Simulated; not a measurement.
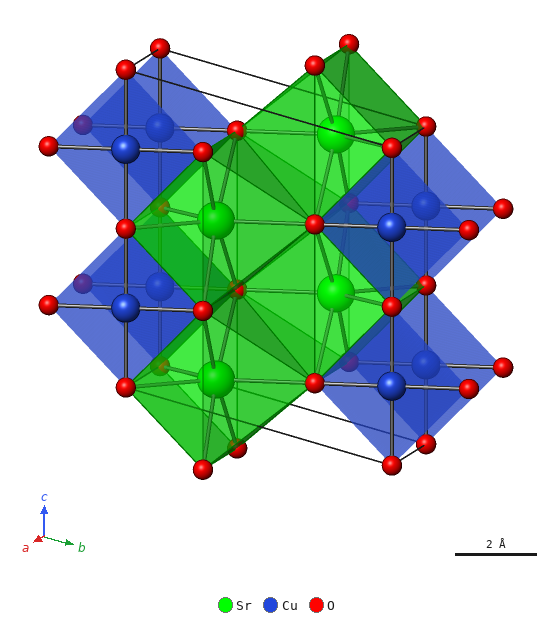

The structure as given in the input (polyhedral view of the reduced cell, seen slightly off an axis; polyhedra are completed across the faces of the cell).

Geometry relaxation, with input and output: Sr₂CuO₃ (part 1 of 3)

The run: geometry relaxation of Sr₂CuO₃ (Immm, 12 atoms in the cell). Method and program: DFT PBE, scalar-relativistic, plane waves, PAW, spin-polarised.

The structure derives from an entry of the Crystallography Open Database.

The input
```yaml
crystal:
  lattice:
    - [1.7725406921, -1.9860115312, -6.3353989944]
    - [-1.7725406921, -1.9860115312, -6.3353989944]
    - [0.0, 7.944046125, 0.0]
  atoms:
    - { symbol: Sr, position: [0.3532608584, -0.6467391416, -0.0733695708] }
    - { symbol: Sr, position: [-0.3532608584, -0.3532608584, 0.0733695708] }
    - { symbol: Cu, position: [0.0, 0.0, 0.25], spin: 0.3 }
    - { symbol: O, position: [0.1547532462, -0.8452467538, -0.1726233769] }
    - { symbol: O, position: [-0.1547532462, -0.1547532462, 0.1726233769] }
    - { symbol: O, position: [0.0, 0.0, 0.0] }
    - { symbol: Sr, position: [0.3532608584, -0.6467391416, 0.4266304292] }
    - { symbol: Sr, position: [-0.3532608584, -0.3532608584, 0.5733695708] }
    - { symbol: Cu, position: [0.0, 0.0, 0.75], spin: -0.3 }
    - { symbol: O, position: [0.1547532462, -0.8452467538, 0.3273766231] }
    - { symbol: O, position: [-0.1547532462, -0.1547532462, 0.6726233769] }
    - { symbol: O, position: [0.0, 0.0, 0.5] }
basis:
  ecutwfc: 420
  ecutrho_ratio: 4
kpoints:
  mp_grid: { grid: [8, 8, 4] }
hamiltonian:
  xc: pbe
scf:
  occupations: { method: gaussian, width: 0.05 }
  lower_state_search: "off"
output:
  forces: true
  stress: true
  eigenvalues: true
  populations: true
magnetization:
  spin_polarized: true
relax:
  f_tol: 0.01
  max_steps: 30
  cell: { stress_tol: 0.05 }
checkpoint:
  read: start.run
  write: ck
  compress: false
  write_wavefunctions: false
  write_every: 100000
```

Hardware: 4 threads of Intel Xeon @ 2.90GHz (Ice Lake), 12 GiB of memory available, shared host.

Launched with:
```bash
dft run input.yaml --threads 4 --pin off --max-ram 10240MiB --backend cpu --events-out ev --progress --plain --runs-dir out
```

The program's output
```
Warning: checkpoint.read: spin seed differs: saved 0c53a0fd6e6e…, current d487e9a85f32…; the loaded state replaces the seed-built initial guess (but the starting_ns of a DFT+U solve that opens without the state's occupation matrices), so the run may converge into the producing seed's basin, or, where the symmetry group that follows from this deck's starting moments and starting_ns does not hold the saved magnetisation, lose that magnetisation at its first build. Where atoms have moved since the state was saved, this difference can also decide whether moments are moved with them. A self-consistent run of this deck without the state starts from its starting moments and, under a DFT+U term, its starting_ns
Engine: dft, x86_64-unknown-linux-gnu
Pseudopotentials: kind: paw
Pseudopotential: Sr, paw, valence charge 10, recommended cutoff 420 eV (normal), Sr.paw
Pseudopotential: Cu, paw, valence charge 19, recommended cutoff 420 eV (normal), Cu.paw
Pseudopotential: O, paw, valence charge 6, recommended cutoff 420 eV (normal), O.paw
Functional definition: PBE
  parameter kappa = 0.804
  parameter beta = 0.06672455060314922
  exchange = pbe_x(kappa = kappa, mu = beta*pi^2/3)
  correlation = pbe_c(beta = beta)
Crystal: 12 atoms, lattice volume = 178.419 Å³
Basis set: ecut = 420 eV, 3475 PW (Γ), exchange–correlation on 96×96×108 points (8 copies of the dense FFT grid, shifted against one another)
Bands: 70, of which v1, the nominal top of the filled ones, is band 57 counted from 1 (56 counted from 0)
Symmetry: 4 space group operations
Space group: C2/m (ITA 12), of the structure as read, at distance tolerance 5.6e-5 Å
Magnetic group: BNS 12.63 (UNI 70), of the structure as read, at distance tolerance 5.6e-5 Å
k-points: 78 of 256
Non-local potential: Sr, projectors of the file, l = 0: 3, l = 1: 2, l = 2: 2
Non-local potential: Cu, projectors of the file, l = 0: 3, l = 1: 2, l = 2: 3, l = 3: 1
Non-local potential: O, projectors of the file, l = 0: 2, l = 1: 2, l = 2: 1
PAW form: soft (Blöchl's): semilocal exchange-correlation on the pseudo side does not see the compensation charge
PAW one-centre angular grid: Sr, 110 points (default); XC on 64 Gauss nodes
PAW one-centre angular grid: Cu, 590 points (default); XC on 64 Gauss nodes
PAW one-centre angular grid: O, 110 points (default); XC on 64 Gauss nodes
Initial density: read from a saved state, or passed on in memory by an earlier SCF of this step, an earlier step, the calling program or the single point that the run made first
Stability of the state it starts from, as read at its close in the collinear treatment: not read negative (Ritz values of 1 − χ₀K, real part plus size of imaginary part, from 0.48 to 0.57, by its mixing steps under the symmetry group of the SCF that read it); its run was given moments
Starting moments: Σ|m| = 0.6 μB on 2 of 12 sites; this step starts from the density that it was given
Initial wavefunctions: pseudopotential atomic-orbital guess
Functional: x = pbe(κ = 0.804, μ = 0.2195149727645171), c = pbe(β = 0.06672455060314922)
the translation (0, 0, 0.5) carries every atom to within crystal.symmetry.tolerance of an atom of its element with the starting moment reversed, but both spin channels are solved: the run starts from a saved state that isn't shown to keep it, or this solve from the single point that its walk made first
iter 1 solved again at ethr=1.18e-6 eV; its pass at ethr=3.10e-3 eV (dr2=1.34e-3 eV) is discarded
SCF iter   1: F=—  HF=-30841.948752 eV  |F-HF|=—  |Δ(HF+E_count)|=         —  Δρ=2.61e-6 (↑2.60e-6 ↓2.61e-6)  dr2=3.73e-8  dr2_m=3.93e-10  M=0.000 μB ∫|m|=0.943 μB  β_m=0.30  ethr=1.18e-6  ⟨swp⟩=3.6  Hψ=81552  notcnv=0
eigensolver tolerance schedule: the retry pair's looser diagonalisation over-reported the residual by 36043.30 of it (diagonalisation noise at an unbounded share of the residual, at the tolerance the schedule requests for it); recorded, not acted on — ethr = c·dr2/N_el stays at c = 1.0e-1
preconditioner: auto → Resta (q_TF=auto, 2.532 Å⁻¹)  ε∞=5.1  [insulator: Δε(μ)=0.355 eV  Ē_g=13.105 eV  σ=0.050 eV  W_gap=1.00  n_scr=50 (ndim 8)  ℏωp=26.4 eV  f_vac=0.013  D(μ)=0.00/eV (n_scr^D=0)  ε∞_Penn≈5.1]
spin=Collinear: Resta preconditioning applied to the charge; magnetization (m = ρ↑ − ρ↓) channel mixes plain (no charge-response kernel on spin).
SCF iter   2: F=—  HF=-30841.948909 eV  |F-HF|=—  |Δ(HF+E_count)|=   1.56e-4  Δρ=1.35e-6 (↑1.35e-6 ↓1.35e-6)  dr2=4.43e-9  dr2_m=1.19e-10  M=0.000 μB ∫|m|=0.943 μB  β_m=0.35  ethr=3.27e-11  ⟨swp⟩=11.5  Hψ=62855  notcnv=0
SCF iter   3: F=-30841.948909 eV  HF=-30841.948909 eV  |F-HF|=2.43e-9  |Δ(HF+E_count)|=   5.63e-9  Δρ=1.02e-6 (↑1.02e-6 ↓1.01e-6)  dr2=3.73e-9  dr2_m=1.26e-10  M=-0.000 μB ∫|m|=0.943 μB  ethr=3.88e-12  ⟨swp⟩=1.6  Hψ=28582  notcnv=0
SCF 1 converged in 3 iterations: F = -30841.948909 eV  dr2 = 3.73e-9
  greatest PAW one-centre occupation: 1.000 electrons in one spin orbital (limit 2), on the Cu atom at site 8 (counted from 0), in its partial waves of l = 0
relax step   1: F+E_penalty+E_count = -30841.94890867 eV  Δ(F+E_penalty+E_count) = +0.000e0 eV  max|allowed force component| = 2.013e-2 eV/Å  Δτ_max = 0.0000 Å  P = +0.053 GPa  Ω = 178.419 Å³  (3 SCF iters, dr2 threshold 1.00e-7 eV, accepted)
Crystal: 12 atoms, lattice volume = 178.497 Å³
Initial density: handed on by an earlier stage of this run
Initial wavefunctions: those handed on with the density
the translation (0, 0, 0.5) carries every atom to within crystal.symmetry.tolerance of an atom of its element with the starting moment reversed, but both spin channels are solved: the run starts from a saved state that isn't shown to keep it, or this solve from the single point that its walk made first
iter 1 solved again at ethr=6.52e-7 eV; its pass at ethr=3.10e-3 eV (dr2=7.43e-4 eV) is discarded
SCF iter   1: F=—  HF=-30841.948630 eV  |F-HF|=—  |Δ(HF+E_count)|=         —  Δρ=2.48e-4 (↑2.48e-4 ↓2.48e-4)  dr2=8.93e-4  dr2_m=5.26e-6  M=-0.000 μB ∫|m|=0.945 μB  β_m=0.30  ethr=6.52e-7  ⟨swp⟩=3.0  Hψ=47836  notcnv=0
preconditioner: auto → Resta (q_TF=auto, 2.532 Å⁻¹)  ε∞=5.1  [insulator: Δε(μ)=0.356 eV  Ē_g=13.098 eV  σ=0.050 eV  W_gap=1.00  n_scr=50 (ndim 8)  ℏωp=26.4 eV  f_vac=0.012  D(μ)=0.00/eV (n_scr^D=0)  ε∞_Penn≈5.1]
spin=Collinear: Resta preconditioning applied to the charge; magnetization (m = ρ↑ − ρ↓) channel mixes plain (no charge-response kernel on spin).
SCF iter   2: F=—  HF=-30841.948499 eV  |F-HF|=—  |Δ(HF+E_count)|=   1.32e-4  Δρ=1.41e-4 (↑1.41e-4 ↓1.41e-4)  dr2=3.31e-4  dr2_m=3.02e-6  M=-0.000 μB ∫|m|=0.946 μB  β_m=0.47  ethr=6.52e-7  ⟨swp⟩=1.2  Hψ=10962  notcnv=0
SCF iter   3: F=—  HF=-30841.948415 eV  |F-HF|=—  |Δ(HF+E_count)|=   8.41e-5  Δρ=5.89e-5 (↑5.89e-5 ↓5.89e-5)  dr2=4.60e-5  dr2_m=2.77e-7  M=-0.000 μB ∫|m|=0.946 μB  β_m=0.49  ethr=2.91e-7  ⟨swp⟩=2.2  Hψ=15872  notcnv=0
SCF iter   4: F=—  HF=-30841.948553 eV  |F-HF|=—  |Δ(HF+E_count)|=   1.39e-4  Δρ=4.22e-5 (↑4.15e-5 ↓4.22e-5)  dr2=7.57e-6  dr2_m=3.11e-7  M=0.000 μB ∫|m|=0.946 μB  β_m=0.45  ethr=4.03e-8  ⟨swp⟩=2.0  Hψ=16876  notcnv=0
SCF iter   5: F=—  HF=-30841.948552 eV  |F-HF|=—  |Δ(HF+E_count)|=   1.16e-6  Δρ=2.02e-5 (↑2.02e-5 ↓2.02e-5)  dr2=2.12e-6  dr2_m=1.48e-8  M=-0.000 μB ∫|m|=0.946 μB  β_m=0.51  ethr=6.64e-9  ⟨swp⟩=2.0  Hψ=19215  notcnv=0
SCF iter   6: F=—  HF=-30841.948552 eV  |F-HF|=—  |Δ(HF+E_count)|=   3.59e-7  Δρ=8.06e-6 (↑5.47e-6 ↓8.06e-6)  dr2=2.65e-7  dr2_m=1.10e-8  M=0.000 μB ∫|m|=0.946 μB  β_m=0.62  ethr=1.86e-9  ⟨swp⟩=2.6  Hψ=17256  notcnv=0
SCF iter   7: F=—  HF=-30841.948552 eV  |F-HF|=—  |Δ(HF+E_count)|=   1.08e-7  Δρ=1.69e-5 (↑1.69e-5 ↓1.29e-5)  dr2=1.28e-6  dr2_m=1.28e-8  M=-0.000 μB ∫|m|=0.947 μB  β_m=0.42  ethr=9.47e-11  ⟨swp⟩=8.1  Hψ=48973  notcnv=0  recentre
iter 8 did not close the SCF: its close was put off for a magnetic moment that had not settled (scf_convergence_deferred on its scf_iter line)
SCF iter   8: F=-30841.948552 eV  HF=-30841.948552 eV  |F-HF|=1.05e-8  |Δ(HF+E_count)|=   1.07e-7  Δρ=3.09e-6 (↑1.40e-6 ↓3.09e-6)  dr2=2.65e-8  dr2_m=2.15e-9  M=0.000 μB ∫|m|=0.947 μB  β_m=0.46  ethr=9.47e-11  ⟨swp⟩=2.5  Hψ=37879  notcnv=0
SCF iter   9: F=-30841.948552 eV  HF=-30841.948552 eV  |F-HF|=2.01e-9  |Δ(HF+E_count)|=   5.28e-9  Δρ=7.01e-7 (↑6.33e-7 ↓7.01e-7)  dr2=1.30e-9  dr2_m=2.83e-10  M=0.000 μB ∫|m|=0.947 μB  ethr=2.33e-11  ⟨swp⟩=1.5  Hψ=30721  notcnv=0
SCF 2 converged in 9 iterations: F = -30841.948552 eV  dr2 = 1.30e-9
  greatest PAW one-centre occupation: 1.000 electrons in one spin orbital (limit 2), on the Cu atom at site 2 (counted from 0), in its partial waves of l = 0
relax step   2: F+E_penalty+E_count = -30841.94855193 eV  Δ(F+E_penalty+E_count) = +3.567e-4 eV  max|allowed force component| = 3.895e-2 eV/Å  Δτ_max = 0.0041 Å  P = -0.018 GPa  Ω = 178.497 Å³  energy of the carried Pulay correction = -2.101e-4 eV  (9 SCF iters, dr2 threshold 1.08e-7 eV, rejected (line search))
Crystal: 12 atoms, lattice volume = 178.473 Å³
the translation (0, 0, 0.5) carries every atom to within crystal.symmetry.tolerance of an atom of its element with the starting moment reversed, but both spin channels are solved: the run starts from a saved state that isn't shown to keep it, or this solve from the single point that its walk made first
iter 1 solved again at ethr=5.77e-7 eV; its pass at ethr=3.10e-3 eV (dr2=6.58e-4 eV) is discarded
```
